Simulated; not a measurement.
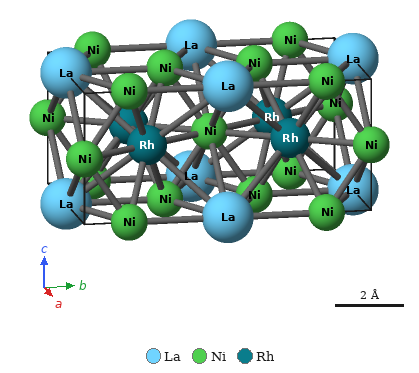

Figure 1. The structure as given in the input (ball-and-stick view of the cell 2 times as large as that of the calculation, set on its symmetry axes, seen slightly off an axis). An atom can appear more than once, as a periodic image.

# Run report: LaNi3Rh2, single-point calculation

System: LaNi3Rh2 (Cmmm, 6 atoms in the cell).
Method: DFT, PBEsol, plane waves, PAW, Ueff = 40 eV on Ni d, no spin polarisation.

The structure derives from a Materials Project entry. Some settings of this run were made unusual or wrong on purpose.

The input:
```yaml
crystal:
  lattice:
    - [2.6225231549, -4.310314655, 0.0]
    - [2.6225231549, 4.310314655, 0.0]
    - [0.0, 0.0, 3.9672281007]
  atoms:
    - { symbol: La, position: [0.5, 0.5, 0.0] }
    - { symbol: Ni, position: [0.1560039223, 0.8439960777, 0.0] }
    - { symbol: Ni, position: [0.8439960777, 0.1560039223, 0.0] }
    - { symbol: Ni, position: [0.0, 0.0, 0.5] }
    - { symbol: Rh, position: [0.0, 0.5, 0.5] }
    - { symbol: Rh, position: [0.5, 0.0, 0.5] }
basis:
  ecutwfc: 420
kpoints:
  mp_grid: { grid: [8, 8, 8] }
hamiltonian:
  xc: pbesol
  hubbard: { sites: [{ species: Ni, l: d, u_eff: 40.0 }] }
scf:
  occupations: { method: gaussian, width: 0.05 }
  max_iter: 75
output:
  forces: true
  eigenvalues: true
  stress: true
```

Run on 8 threads of Arm Neoverse V2, 24 GiB of memory available, shared host.

Launched with:
```bash
dft run input.yaml --threads 8 --pin off --max-ram 14336MiB --backend cpu --events-out ev --progress --plain --runs-dir out
```

Log:
```
La: projections on atomic orbitals take those of the free atom [Kr 4d10] 4f0 5s2 5p6 5d1 6s2, of charge +0.00 (hamiltonian.pseudopotentials.projection_atoms); the dataset's partial waves leave at most 1.9e-5 of an orbital's norm unspanned inside its sphere
Ni: projections on atomic orbitals take those of the free atom [Ne] 3s2 3p6 3d8 4s2, of charge +0.00 (hamiltonian.pseudopotentials.projection_atoms); the dataset's partial waves leave at most 1.6e-6 of an orbital's norm unspanned inside its sphere
Rh: projections on atomic orbitals take those of the free atom [Ar 3d10] 4s2 4p6 4d8 5s1, of charge +0.00 (hamiltonian.pseudopotentials.projection_atoms); the dataset's partial waves leave at most 8.9e-6 of an orbital's norm unspanned inside its sphere
Engine: dft, aarch64-unknown-linux-gnu
Pseudopotentials: kind: paw
Pseudopotential: La, paw, valence charge 11, recommended cutoff 420 eV (normal), La.paw
Pseudopotential: Ni, paw, valence charge 18, recommended cutoff 420 eV (normal), Ni.paw
Pseudopotential: Rh, paw, valence charge 17, recommended cutoff 420 eV (normal), Rh.paw
Functional definition: PBEsol
  exchange = pbesol_x
  correlation = pbesol_c
Crystal: 6 atoms, lattice volume = 89.690 Å³
Basis set: ecut = 420 eV, 1755 PW (Γ), exchange–correlation on 72×72×54 points (8 copies of the dense FFT grid, shifted against one another)
Bands: 60, of which v1, the nominal top of the filled ones, is band 50 counted from 1 (49 counted from 0)
Symmetry: 8 space group operations
Space group: Cmmm (ITA 65), of the structure as read, at distance tolerance 4.5e-5 Å
k-points: 105 of 512
Non-local potential: La, projectors of the file, l = 0: 3, l = 1: 2, l = 2: 2, l = 3: 3
Non-local potential: Ni, projectors of the file, l = 0: 3, l = 1: 2, l = 2: 3, l = 3: 1
Non-local potential: Rh, projectors of the file, l = 0: 3, l = 1: 2, l = 2: 2, l = 3: 1
PAW form: soft (Blöchl's): semilocal exchange-correlation on the pseudo side does not see the compensation charge
PAW frozen core: La, regenerated for the run's functional, and the local potential with it (the file was generated under x = pbe(κ = 0.804, μ = 0.2195149727645171), c = pbe(β = 0.06672455060314922))
PAW frozen core: Ni, regenerated for the run's functional, and the local potential with it (the file was generated under x = pbe(κ = 0.804, μ = 0.2195149727645171), c = pbe(β = 0.06672455060314922))
PAW frozen core: Rh, regenerated for the run's functional, and the local potential with it (the file was generated under x = pbe(κ = 0.804, μ = 0.2195149727645171), c = pbe(β = 0.06672455060314922))
PAW one-centre angular grid: La, 590 points (default); XC on 64 Gauss nodes
PAW one-centre angular grid: Ni, 590 points (default); XC on 64 Gauss nodes
PAW one-centre angular grid: Rh, 590 points (default); XC on 64 Gauss nodes
Initial density: superposition of atomic densities (chi_scale 0.1, normalization cell, long waves kept (reshape's long-wave potential 0.00 eV rms))
Initial wavefunctions: pseudopotential atomic-orbital guess
Functional: x = pbesol(κ = 0.804, μ = 0.12345679012345678), c = pbesol(β = 0.046)
SCF iter   1: F=—  HF=-36248.351202 eV  |F-HF|=—  |Δ(HF+E_count)|=         —  Δρ=4.63e-1  dr2=2.90e2  ethr=3.10e-3  ⟨swp⟩=5.6  Hψ=19383  notcnv=0
preconditioner: auto → Kerker (q_TF=auto, 2.774 Å⁻¹)  [metal: Δε(μ)=0.010 eV  Ē_g=12.165 eV  σ=0.050 eV  W_gap=0.11  n_scr=26 (ndim 8)  ℏωp=29.6 eV  f_vac=0.000  D(μ)=6.12/eV (n_scr^D=70)]
SCF iter   2: F=—  HF=-36227.402388 eV  |F-HF|=—  |Δ(HF+E_count)|=    2.09e1  Δρ=1.50e-1  dr2=2.47e1  ethr=3.10e-3  ⟨swp⟩=4.1  Hψ=17178  notcnv=0  defer=479
SCF iter   3: F=—  HF=-36225.450099 eV  |F-HF|=—  |Δ(HF+E_count)|=    1.95e0  Δρ=8.19e-2  dr2=1.06e1  ethr=3.10e-3  ⟨swp⟩=3.1  Hψ=13134  notcnv=0  defer=516
SCF iter   4: F=—  HF=-36222.883217 eV  |F-HF|=—  |Δ(HF+E_count)|=    2.57e0  Δρ=5.00e-2  dr2=1.52e0  ethr=3.10e-3  ⟨swp⟩=3.5  Hψ=12139  notcnv=0  defer=338
SCF iter   5: F=—  HF=-36222.689812 eV  |F-HF|=—  |Δ(HF+E_count)|=   1.93e-1  Δρ=1.67e-2  dr2=6.44e-1  ethr=1.53e-3  ⟨swp⟩=3.6  Hψ=12781  notcnv=0  defer=349
SCF iter   6: F=—  HF=-36222.550598 eV  |F-HF|=—  |Δ(HF+E_count)|=   1.39e-1  Δρ=1.34e-2  dr2=1.95e-1  ethr=6.51e-4  ⟨swp⟩=3.1  Hψ=10541  notcnv=0  defer=397
SCF iter   7: F=—  HF=-36222.493718 eV  |F-HF|=—  |Δ(HF+E_count)|=   5.69e-2  Δρ=5.05e-3  dr2=4.55e-2  ethr=1.97e-4  ⟨swp⟩=3.1  Hψ=9992  notcnv=0  defer=413
SCF iter   8: F=—  HF=-36222.480152 eV  |F-HF|=—  |Δ(HF+E_count)|=   1.36e-2  Δρ=1.66e-3  dr2=3.68e-3  ethr=4.60e-5  ⟨swp⟩=3.5  Hψ=10313  notcnv=0  defer=415
SCF iter   9: F=—  HF=-36222.479467 eV  |F-HF|=—  |Δ(HF+E_count)|=   6.84e-4  Δρ=1.08e-3  dr2=5.72e-4  ethr=3.72e-6  ⟨swp⟩=2.5  Hψ=11353  notcnv=0  defer=396
SCF iter  10: F=—  HF=-36222.479256 eV  |F-HF|=—  |Δ(HF+E_count)|=   2.11e-4  Δρ=3.20e-4  dr2=8.03e-5  ethr=5.78e-7  ⟨swp⟩=2.1  Hψ=10525  notcnv=0  defer=377
SCF iter  11: F=—  HF=-36222.479249 eV  |F-HF|=—  |Δ(HF+E_count)|=   7.14e-6  Δρ=1.07e-4  dr2=1.41e-5  ethr=8.11e-8  ⟨swp⟩=2.0  Hψ=9478  notcnv=0  defer=377
SCF iter  12: F=—  HF=-36222.479247 eV  |F-HF|=—  |Δ(HF+E_count)|=   1.51e-6  Δρ=4.12e-5  dr2=2.31e-6  ethr=1.42e-8  ⟨swp⟩=2.0  Hψ=9616  notcnv=0  defer=377
SCF iter  13: F=—  HF=-36222.479247 eV  |F-HF|=—  |Δ(HF+E_count)|=   3.47e-7  Δρ=2.62e-5  dr2=6.99e-7  ethr=2.33e-9  ⟨swp⟩=2.0  Hψ=10140  notcnv=0  defer=377
SCF iter  14: F=-36222.479247 eV  HF=-36222.479247 eV  |F-HF|=4.64e-8  |Δ(HF+E_count)|=   1.31e-7  Δρ=7.75e-6  dr2=6.71e-8  ethr=1.01e-10  ⟨swp⟩=9.4  Hψ=32923  notcnv=0
SCF 1 converged in 14 iterations: F = -36222.479247 eV  dr2 = 6.71e-8
  greatest PAW one-centre occupation: 1.010 electrons in one spin orbital (limit 2), on the Ni atom at site 2 (counted from 0), in its partial waves of l = 1
```

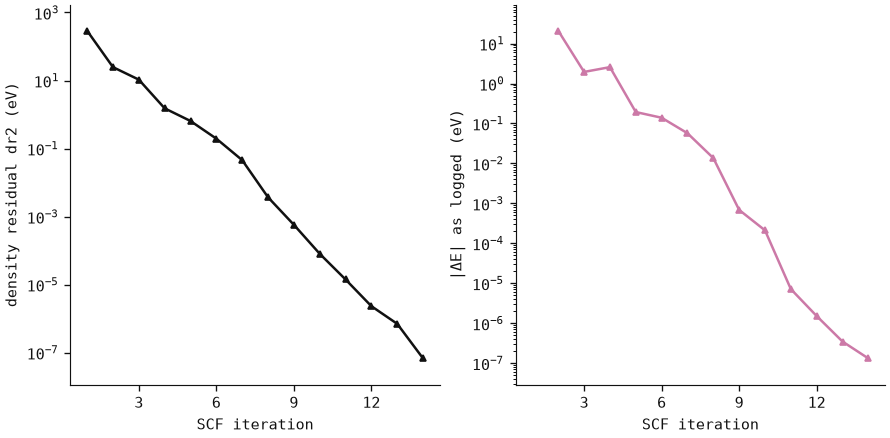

Figure 2. Convergence of the self-consistent field: density residual dr2 and size of the energy change against the SCF iteration. The residual falls at every step.

```
SCF converged after 14 iterations
Free energy (F): -36222.479247 eV
Harris-Foulkes:  -36222.479247 eV  (|F-HF|=4.64e-8)
Internal energy: -36222.472063 eV  (E = F + TS)
E sigma→0 (E₀):  -36222.475655 eV
Entropy (-TS):   -0.007184 eV (-1.197 meV/atom)
Fermi energy:    15.681506 eV
--- Per-component energies (eV) ---
  E_band       = -1297.475213
  E_kinetic    = 2250.168775
  E_local      = -17707.143619  (includes V_loc(G=0)·N_el)
  E_nonlocal   = 2898.449863
  E_hartree    = 7626.774572
  E_xc         = -825.440380
  E_vxc        = -1021.091274  (∫ρ·V_xc dr)
  E_hubbard    = 14.223760  (on-site DFT+U / exact-exchange correction)
  E_vhub       = -556.968238  (the Hubbard potential's part of the band-sum identity)
  E_paw        = -17294.041892  (= ΣΔE_a)
  E_vpaw       = -2414.452525  (= ΣTr[D̂ρ^β])
  E_aug_tail   = 0.003307  (compensation charges beyond the density's cutoff)
  E_ewald      = -13186.780226
  E_core_change = 1.313775  (= ΣΔE_core)
  E_smearing   = -0.007184  (= −TS)
  E_closure    = -0.000000  (closes the sum)
  Σ components = -36222.479247   (vs F -36222.479247, Δ=0.00e0)
--- Forces (eV/Å), atoms counted from 1 ---
  atom   1  La     0.00000000     0.00000000     0.00000000
  atom   2  Ni     0.00000000    -0.15033334     0.00000000
  atom   3  Ni     0.00000000     0.15033334     0.00000000
  atom   4  Ni     0.00000000     0.00000000     0.00000000
  atom   5  Rh     0.00000000     0.00000000     0.00000000
  atom   6  Rh     0.00000000     0.00000000     0.00000000
  max |Σ_I F_I| component: 2.78e-17 eV/Å
--- Stress (GPa, compression-positive) ---
        8.224103       0.000000       0.000000
        0.000000      18.113004       0.000000
        0.000000       0.000000      21.231113
  P = ⅓ Tr σ = 15.8561 GPa (158.561 kbar)
--- Band table (eV; the first three rows and the last of 105) ---
  k-point 0: bands = ["-75.4559", "-75.4446", "-75.1216", "-61.8076", "-61.7526", "-36.3600", "-36.3547", "-36.3313", "-36.3111", "-36.3038", "-36.2657", "-36.0215", "-36.0207", "-35.8771", "-30.2094", "-29.6924", "-29.6124", "-29.5902", "-29.5611", "-29.4997", "-16.2387", "-0.3992", "-0.3699", "0.2897", "3.3123", "3.8632", "3.9005", "4.0276", "4.1475", "4.4897", "4.6155", "4.6731", "5.0950", "5.2507", "5.3735", "5.5743", "6.0293", "6.1252", "6.1795", "11.0099", "12.2761", "13.0920", "13.4257", "13.5054", "14.2394", "14.4683", "15.0087", "15.5804", "16.2742", "16.3798", "17.8183", "18.1246", "18.1701", "18.3545", "18.4870", "18.5046", "18.5091", "18.5601", "19.0852", "19.3527"]
  k-point 1: bands = ["-75.4546", "-75.4465", "-75.1228", "-61.8073", "-61.7567", "-36.3604", "-36.3548", "-36.3287", "-36.3139", "-36.3045", "-36.2651", "-36.0218", "-36.0165", "-35.8769", "-30.2077", "-29.6935", "-29.6128", "-29.5860", "-29.5592", "-29.5012", "-16.2312", "-0.4000", "-0.3884", "0.1949", "3.3467", "3.8529", "3.8535", "4.0882", "4.1817", "4.3356", "4.6131", "4.7659", "5.0773", "5.3818", "5.4111", "5.5573", "6.0035", "6.1380", "6.1449", "11.1998", "12.3397", "13.2411", "13.4154", "13.5415", "14.4061", "14.4496", "15.0084", "15.5807", "16.1766", "16.3852", "17.8929", "18.0997", "18.1292", "18.2497", "18.4023", "18.4824", "18.5221", "18.5424", "18.9946", "19.2012"]
  k-point 2: bands = ["-75.4513", "-75.4511", "-75.1256", "-61.8067", "-61.7666", "-36.3613", "-36.3550", "-36.3226", "-36.3197", "-36.3057", "-36.2640", "-36.0224", "-36.0068", "-35.8768", "-30.2034", "-29.6961", "-29.6135", "-29.5760", "-29.5546", "-29.5045", "-16.2126", "-0.4681", "-0.3663", "-0.0267", "3.4440", "3.7713", "3.9142", "4.1072", "4.2481", "4.2521", "4.5824", "4.9199", "5.0300", "5.4031", "5.4343", "5.6810", "5.9946", "6.0398", "6.2526", "11.6669", "12.5429", "13.3512", "13.4803", "13.8291", "14.5088", "14.8825", "15.0071", "15.5822", "15.9824", "16.4053", "17.5359", "17.7321", "17.9002", "18.2032", "18.2037", "18.3823", "18.5010", "18.5631", "18.6797", "18.8344"]
  k-point 104: bands = ["-75.4613", "-75.4463", "-75.1300", "-61.7922", "-61.7597", "-36.3688", "-36.3479", "-36.3205", "-36.3094", "-36.3088", "-36.2655", "-36.0210", "-35.9924", "-35.8766", "-30.2174", "-29.7063", "-29.6159", "-29.5661", "-29.5632", "-29.5358", "-16.2076", "-0.3651", "-0.3081", "-0.0482", "3.5320", "3.5347", "3.8658", "4.1237", "4.1370", "4.5278", "4.7963", "4.8519", "4.8698", "5.1569", "5.3662", "5.4002", "6.1403", "6.1529", "6.5442", "11.8336", "12.6134", "12.7877", "13.7083", "14.1122", "14.3684", "14.4738", "15.3086", "15.7412", "15.8648", "16.3936", "16.9996", "17.2756", "18.1367", "18.2935", "18.3734", "18.4237", "18.5501", "18.5633", "18.6218", "18.6867"]
Occupation matrices written to [file]
```

Outcome:

| quantity | value |
| --- | --- |
| outcome | converged |
| space group (tolerance 0.01 Å) | Cmmm (65) |
| electrons treated | 99 |
| free energy | −36222.4792 eV |
| Fermi energy | 15.682 eV |
| gap on the k-point mesh | none (metallic) |
| pressure | 15.86 GPa |
| largest force (length of the vector) | 0.150 eV/Å |
| wall time | 7.7 s (CPU time 58 s) |
| peak memory | 1.2 GiB |

What went wrong:

This input holds a deliberate fault: an enormous or negative U (`hamiltonian.hubbard`). Such a U drives the occupations to unphysical values. The run converged all the same; its numbers are those of the faulty input and shouldn't be used.
